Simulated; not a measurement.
# Phonon-limited resistivity of BaSn5 (P6/mmm)

Aim: how strongly do electrons couple to phonons in BaSn5 (P6/mmm), and what resistivity does that give?

Method: DFT PBEsol, scalar-relativistic, plane waves, PAW.

**What experiment says.**

For BaSn5 (Sn-flux-grown single crystal), “Physical properties of single crystalline BaSn5” (2012, arxiv:1201.5861) gives, by relaxation heat capacity: Sommerfeld coefficient γ (electronic heat capacity coefficient, normal state in 20 kOe) 10.8 mJ/(mol K²).

## Step 1: Starting point

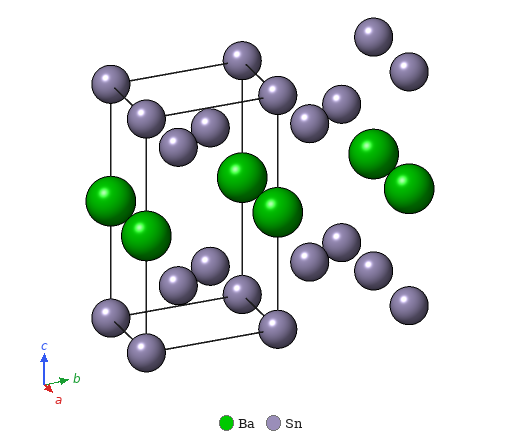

The cell as given, slightly off an axis (barium green, tin purple). 1×2×1 cells are drawn. Some periodic images of atoms are drawn too.

## Step 2: Relaxation

Lattice constant and positions set the bands and the force constants, so the cell is relaxed first.

Contents of input.yaml:

```yaml
crystal:
  lattice:
    - [5.3873463238, 0.0, 0.0]
    - [-2.6936731619, 4.6655787754, 0.0]
    - [0.0, 0.0, 7.31305726]
  atoms:
    - { symbol: Ba, position: [0.0, 0.0, 0.5] }
    - { symbol: Sn, position: [0.66666667, 0.33333333, 0.79599496] }
    - { symbol: Sn, position: [0.0, 0.0, 0.0] }
    - { symbol: Sn, position: [0.66666667, 0.33333333, 0.20400504] }
    - { symbol: Sn, position: [0.33333333, 0.66666667, 0.20400504] }
    - { symbol: Sn, position: [0.33333333, 0.66666667, 0.79599496] }
kpoints:
  mp_grid: { grid: [6, 6, 4] }
hamiltonian:
  xc: pbesol
scf:
  occupations: { method: gaussian, width: 0.1 }
output:
  forces: true
  stress: true
  eigenvalues: true
relax:
  adjacent_minimum: "off"
  f_tol: 0.005
  max_steps: 80
  cell: { stress_tol: 0.05 }
```

Started as:

```bash
$ dft run input.yaml --threads 16 --pin off --max-ram 61440MiB --backend cuda --events-out ev --progress --plain --runs-dir out
```

Numbers of over 12 decimals in the logs are rounded to 6 here.

What it wrote:

```text
Engine: dft, aarch64-unknown-linux-gnu
Pseudopotentials: kind: paw
Pseudopotential: Ba, paw, valence charge 10, recommended cutoff 420 eV (normal), Ba.paw
Pseudopotential: Sn, paw, valence charge 14, recommended cutoff 420 eV (normal), Sn.paw
Functional definition: PBEsol
  exchange = pbesol_x
  correlation = pbesol_c
[...]
Crystal: 6 atoms, lattice volume = 183.814 Å³
Basis set: ecut = 420 eV, 3547 PW (Γ), exchange–correlation on 80×80×100 points (8 copies of the dense FFT grid, shifted against one another)
Bands: 48, of which v1, the nominal top of the filled ones, is band 40 counted from 1 (39 counted from 0)
Symmetry: 24 space group operations
Space group: P6/mmm (ITA 191), of the structure as read, at distance tolerance 5.7e-5 Å
k-points: 21 of 144
Non-local potential: Ba, projectors of the file, l = 0: 3, l = 1: 2, l = 2: 2, l = 3: 2
Non-local potential: Sn, projectors of the file, l = 0: 2, l = 1: 2, l = 2: 2, l = 3: 2
PAW form: soft (Blöchl's): semilocal exchange-correlation on the pseudo side does not see the compensation charge
PAW frozen core: Ba, regenerated for the run's functional, and the local potential with it (the file was generated under x = pbe(κ = 0.804, μ = 0.219515), c = pbe(β = 0.066725))
PAW frozen core: Sn, regenerated for the run's functional, and the local potential with it (the file was generated under x = pbe(κ = 0.804, μ = 0.219515), c = pbe(β = 0.066725))
PAW one-centre angular grid: Ba, 194 points (default); XC on 64 Gauss nodes
PAW one-centre angular grid: Sn, 590 points (default); XC on 64 Gauss nodes
Initial density: superposition of atomic densities (neutral atoms: chi_scale 0, normalization atom), corrected by the library's trained network
Initial wavefunctions: pseudopotential atomic-orbital guess
[...]
Functional: x = pbesol(κ = 0.804, μ = 0.123457), c = pbesol(β = 0.046)
SCF iter   1: F=—  HF=-35613.594792 eV  |F-HF|=—  |Δ(HF+E_count)|=         —  Δρ=3.18e-3  dr2=2.47e-2  ethr=1.77e-3  ⟨swp⟩=10.3  Hψ=5153  notcnv=0
preconditioner: auto → Kerker (q_TF=auto, 2.375 Å⁻¹)  [metal: Δε(μ)=0.025 eV  Ē_g=17.957 eV  σ=0.100 eV  W_gap=0.14  n_scr=40 (ndim 8)  ℏωp=24.2 eV  f_vac=0.000  D(μ)=3.33/eV (n_scr^D=22)]
SCF iter   2: F=—  HF=-35613.587924 eV  |F-HF|=—  |Δ(HF+E_count)|=   6.87e-3  Δρ=1.72e-3  dr2=9.44e-3  ethr=3.08e-5  ⟨swp⟩=2.5  Hψ=2023  notcnv=0
[...]
SCF iter   7: F=-35613.586001 eV  HF=-35613.586001 eV  |F-HF|=1.89e-9  |Δ(HF+E_count)|=   1.54e-7  Δρ=3.34e-6  dr2=2.72e-8  ethr=1.25e-10  ⟨swp⟩=9.9  Hψ=6973  notcnv=0
SCF 1 converged in 7 iterations: F = -35613.586001 eV  dr2 = 2.72e-8
  greatest PAW one-centre occupation: 0.992 electrons in one spin orbital (limit 2), on the Sn atom at site 2 (counted from 0), in its partial waves of l = 2
relax step   1: F+E_penalty+E_count = -35613.58600070 eV  Δ(F+E_penalty+E_count) = +0.000e0 eV  max|allowed force component| = 8.178e-2 eV/Å  Δτ_max = 0.0000 Å  P = -1.771 GPa  Ω = 183.814 Å³  (7 SCF iters, dr2 threshold 1.00e-7 eV, accepted)
[...]
Crystal: 6 atoms, lattice volume = 174.504 Å³
Basis set: ecut = 420 eV, 3425 PW (Γ), exchange–correlation on 80×80×100 points (8 copies of the dense FFT grid, shifted against one another)
[...]
iter 1 solved again at ethr=5.25e-5 eV; its pass at ethr=3.10e-3 eV (dr2=4.20e-2 eV) is discarded
SCF iter   1: F=—  HF=-35613.670519 eV  |F-HF|=—  |Δ(HF+E_count)|=         —  Δρ=2.41e-3  dr2=4.50e-2  ethr=5.25e-5  ⟨swp⟩=1.9  Hψ=5376  notcnv=0
preconditioner: auto → Kerker (q_TF=auto, 2.396 Å⁻¹)  [metal: Δε(μ)=0.062 eV  Ē_g=18.064 eV  σ=0.100 eV  W_gap=0.34  n_scr=40 (ndim 8)  ℏωp=24.8 eV  f_vac=0.000  D(μ)=3.56/eV (n_scr^D=22)]
SCF iter   2: F=—  HF=-35613.664216 eV  |F-HF|=—  |Δ(HF+E_count)|=   6.30e-3  Δρ=1.68e-3  dr2=2.33e-2  ethr=5.25e-5  ⟨swp⟩=1.1  Hψ=1011  notcnv=0
[...]
SCF iter   6: F=-35613.657874 eV  HF=-35613.657874 eV  |F-HF|=9.14e-8  |Δ(HF+E_count)|=   8.86e-7  Δρ=1.02e-5  dr2=2.96e-7  ethr=7.50e-10  ⟨swp⟩=10.5  Hψ=7128  notcnv=0
SCF 2 converged in 6 iterations: F = -35613.657874 eV  dr2 = 2.96e-7
relax step   2: F+E_penalty+E_count = -35613.65787424 eV  Δ(F+E_penalty+E_count) = -7.187e-2 eV  max|allowed force component| = 9.948e-2 eV/Å  Δτ_max = 0.0174 Å  P = +0.207 GPa  Ω = 174.504 Å³  energy of the carried Pulay correction = +1.336e-3 eV  (6 SCF iters, dr2 threshold 6.00e-7 eV, accepted)
[...]
SCF 3 converged in 5 iterations: F = -35613.660424 eV  dr2 = 9.91e-8
relax step   3: F+E_penalty+E_count = -35613.66042443 eV  Δ(F+E_penalty+E_count) = -2.550e-3 eV  max|allowed force component| = 1.971e-2 eV/Å  Δτ_max = 0.0184 Å  P = -0.029 GPa  Ω = 174.586 Å³  energy of the carried Pulay correction = +1.324e-3 eV  (5 SCF iters, dr2 threshold 6.00e-7 eV, accepted)
[...]
relax step   4: F+E_penalty+E_count = -35613.66055264 eV  Δ(F+E_penalty+E_count) = -1.282e-4 eV  max|allowed force component| = 1.514e-3 eV/Å  Δτ_max = 0.0036 Å  P = -0.005 GPa  Ω = 174.646 Å³  energy of the carried Pulay correction = +1.315e-3 eV  (5 SCF iters, dr2 threshold 2.43e-8 eV, accepted)
[...]
SCF 5 converged in 5 iterations: F = -35613.659345 eV  dr2 = 2.08e-11
relax step   5: F+E_penalty+E_count = -35613.65934529 eV  Δ(F+E_penalty+E_count) = +1.207e-3 eV  max|allowed force component| = 1.173e-3 eV/Å  Δτ_max = 0.0000 Å  P = -0.006 GPa  Ω = 174.646 Å³  stress off target by 1.71e-2 GPa  SCF on the basis re-selected at this cell (its energy is not comparable with the rows above)  (5 SCF iters)
[...]
SCF converged after 5 iterations
Free energy (F): -35613.659345 eV
Harris-Foulkes:  -35613.659345 eV  (|F-HF|=1.46e-11)
Internal energy: -35613.640710 eV  (E = F + TS)
E sigma→0 (E₀):  -35613.650028 eV
Entropy (-TS):   -0.018635 eV (-3.106 meV/atom)
Fermi energy:    10.459022 eV
--- Per-component energies (eV) ---
  E_band       = -452.630507
  E_kinetic    = 1106.155114
  E_local      = -5199.735797  (includes V_loc(G=0)·N_el)
  E_nonlocal   = -94.977200
  E_hartree    = 3082.965338
  E_xc         = -2065.864889
  E_vxc        = -623.643243  (∫ρ·V_xc dr)
  E_paw        = -25463.349978  (= ΣΔE_a)
  E_vpaw       = -1806.360124  (= ΣTr[D̂ρ^β])
  E_aug_tail   = -0.000004  (compensation charges beyond the density's cutoff)
  E_ewald      = -6980.408926
  E_core_change = 1.575632  (= ΣΔE_core)
  E_smearing   = -0.018635  (= −TS)
  E_closure    = 0.000000  (closes the sum)
  Σ components = -35613.659345   (vs F -35613.659345, Δ=0.00e0)
--- Forces (eV/Å), atoms counted from 1 ---
  atom   1  Ba    -0.00000000     0.00000000     0.00000000
  atom   2  Sn    -0.00000000    -0.00000000     0.00117286
  atom   3  Sn     0.00000000     0.00000000     0.00000000
  atom   4  Sn    -0.00000000     0.00000000    -0.00117286
  atom   5  Sn     0.00000000    -0.00000000    -0.00117286
  atom   6  Sn     0.00000000    -0.00000000     0.00117286
  max |Σ_I F_I| component: 2.78e-17 eV/Å
--- Stress (GPa, compression-positive) ---
       -0.000616       0.000000      -0.000000
        0.000000      -0.000616       0.000000
       -0.000000       0.000000      -0.017132
  P = ⅓ Tr σ = -0.0061 GPa (-0.061 kbar)
--- Band table (eV; the first three rows and the last of 21) ---
  k-point 0: bands = [... 36 lower, 7.7644, 8.7760, 8.7760, 9.7023, 9.7023, 10.5355, 10.9824, 10.9824, ... 4 higher]
  k-point 1: bands = [... 36 lower, 7.8960, 8.6151, 8.6151, 9.2997, 9.2997, 10.0217, 11.3520, 11.5168, ... 4 higher]
  k-point 2: bands = [... 36 lower, 8.4854, 8.4854, 8.8463, 8.8524, 8.8524, 9.0300, 11.5269, 12.3658, ... 4 higher]
  k-point 20: bands = [... 36 lower, 9.3498, 9.3498, 9.9083, 9.9083, 11.0753, 11.0753, 11.0955, 12.9200, ... 4 higher]
--- Relaxed structure (4 steps of the walk, 4 accepted, 1 SCFs on fresh bases) ---
  F+E_penalty+E_count = -35613.65934529 eV   max|allowed force component| = 1.173e-3 eV/Å   (the final SCF, on the basis selected at the relaxed cell)
  cell:  # Å, volume = 174.6462 Å³
    - [5.356574, 0.0, 0.0]
    - [-2.678287, 4.638929, 0.0]
    - [0.0, 0.0, 7.028364]
  atoms:
    - { symbol: Ba, position: [0, 0, 0.500000] }
    - { symbol: Sn, position: [0.666667, 0.333333, 0.791594] }
    - { symbol: Sn, position: [0, 0, 0.0] }
    - { symbol: Sn, position: [0.666667, 0.333333, 0.208406] }
    - { symbol: Sn, position: [0.333333, 0.666667, 0.208406] }
    - { symbol: Sn, position: [0.333333, 0.666667, 0.791594] }
```

Run time: 4 s. Hardware: 1 × NVIDIA GB200 with 16 threads of Arm Neoverse V2, shared host; peak memory 1.2 GiB; 7.5 s of CPU time.

Relaxation path:

```tsv
step	energy less that of the first step (eV)	largest force component (eV/Å)	pressure (GPa)	volume (Å³)
1	0.0000	0.0818	-1.77	183.81
2	-0.0719	0.0995	0.21	174.50
3	-0.0744	0.0197	-0.03	174.59
4	-0.0746	0.0015	0.00	174.65
5	-0.0733	0.0012	-0.01	174.65
```

The log counts 1 steps on a newly chosen plane-wave basis, not all of them marked here; energy and pressure can jump at such steps.

The run keeps the 24 symmetry operations that it works with, so distortions that break them were not tested.

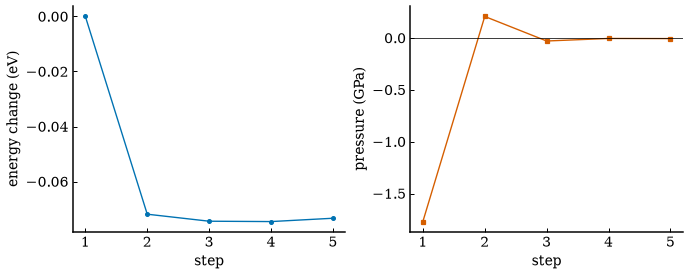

Energy and pressure along the relaxation.

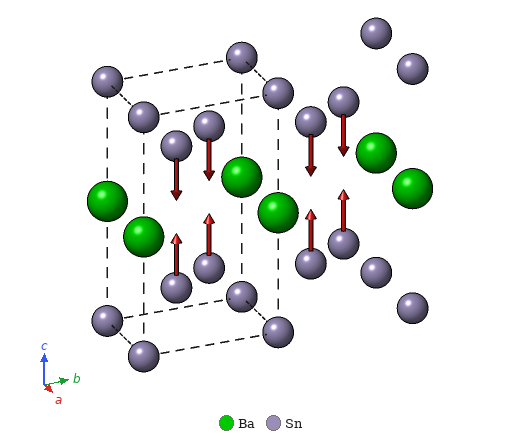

Displacements in the relaxation, exaggerated, measured against the changing cell; the longest in the cell stands for 0.03 Å. 1×2×1 cells are drawn. Some periodic images of atoms are drawn too.

```tsv
conventional cell, symmetrised	before	after	change
a (Å)	5.387	5.357	-0.6 %
b (Å)	5.387	5.357	-0.6 %
c (Å)	7.313	7.028	-3.9 %
volume (Å³/atom)	30.64	29.11	-5.0 %
```

The atoms that moved most (Å, as changes of fractional coordinates times the final cell):

```tsv
atom	dx	dy	dz	length
Sn4	0.000	0.000	0.031	0.031
Sn5	0.000	0.000	0.031	0.031
Sn2	0.000	0.000	-0.031	0.031
Sn6	0.000	0.000	-0.031	0.031
```

This step gave:

- pressure: -0.006122 GPa
- volume per atom: 29.11 Å³
- metallic on mesh: yes
- gap on the k-mesh: 0 eV

The largest force is now 0.0012 eV/Å and the largest stress component 0.017 GPa.

## Step 3: Tight relaxation

Phonons are second derivatives about the minimum, so the remaining forces must be small: the thresholds are tightened.

Contents of input.yaml:

```yaml
crystal:
  lattice:
    - [5.3565737155, 0.0, 0.0]
    - [-2.6782868578, 4.6389289149, 0.0]
    - [0.0, 0.0, 7.0283642613]
  atoms:
    - { symbol: Ba, position: [0.0, 0.0, 0.5] }
    - { symbol: Sn, position: [0.6666666667, 0.3333333333, 0.7915938716] }
    - { symbol: Sn, position: [0.0, 0.0, 0.0] }
    - { symbol: Sn, position: [0.6666666667, 0.3333333333, 0.2084061284] }
    - { symbol: Sn, position: [0.3333333333, 0.6666666667, 0.2084061284] }
    - { symbol: Sn, position: [0.3333333333, 0.6666666667, 0.7915938716] }
kpoints:
  mp_grid: { grid: [6, 6, 4] }
hamiltonian:
  xc: pbesol
scf:
  occupations: { method: methfessel_paxton, width: 0.2 }
output:
  forces: true
  stress: true
  eigenvalues: true
relax:
  adjacent_minimum: "off"
  f_tol: 0.001
  max_steps: 60
  cell: { stress_tol: 0.01 }
```

What it wrote:

```text
[the first part of the log is left out]
  E_closure    = 0.000000  (closes the sum)
  Σ components = -35613.653197   (vs F -35613.653197, Δ=0.00e0)
--- Forces (eV/Å), atoms counted from 1 ---
  atom   1  Ba     0.00000000     0.00000000     0.00000000
  atom   2  Sn     0.00000000     0.00000000     0.00001227
  atom   3  Sn    -0.00000000     0.00000000     0.00000000
  atom   4  Sn    -0.00000000    -0.00000000    -0.00001227
  atom   5  Sn     0.00000000     0.00000000    -0.00001227
[...]
--- Relaxed structure (3 steps of the walk, 3 accepted, 1 SCFs on fresh bases) ---
[...]
cell:  # Å, volume = 174.6183 Å³
    - [5.356247, 2.8865725821729816e-11, 0.0]
    - [-2.678124, 4.638646, 0.0]
    - [0.0, 0.0, 7.028100]
  atoms:
    - { symbol: Ba, position: [0, 0, 0.5] }
    - { symbol: Sn, position: [0.666667, 0.333333, 0.791689] }
    - { symbol: Sn, position: [0, 0, 0] }
    - { symbol: Sn, position: [0.666667, 0.333333, 0.208311] }
    - { symbol: Sn, position: [0.333333, 0.666667, 0.208311] }
    - { symbol: Sn, position: [0.333333, 0.666667, 0.791689] }
[key lines of the parts left out:]
P = ⅓ Tr σ = -0.0000 GPa (-0.000 kbar)
```

The job ended after 3.4 s (1 × NVIDIA GB200 with 16 threads; peak memory 1.1 GiB; 6.2 s of CPU time).

Little changed from the start: no atom moved by 0.005 Å and no cell edge by 0.1 %.

This step gave:

| Property | Result |
| --- | --- |
| pressure | -5.19e-6 GPa |
| volume per atom | 29.10 Å³ |

The largest force is now 1.2e-5 eV/Å and the largest stress component 1.4e-4 GPa, small enough for phonons.

[end of part 1 of 3]

[Logs are printed without paths, hosts, clocks, repeated set-up lines and the standing remarks that a program may print on its own settings, such as how far it seeks lower states.]

[Hosts, paths, dates, database ids (printed as entryN), source tags and the programs' standing remarks are cut or masked in the printed files.]
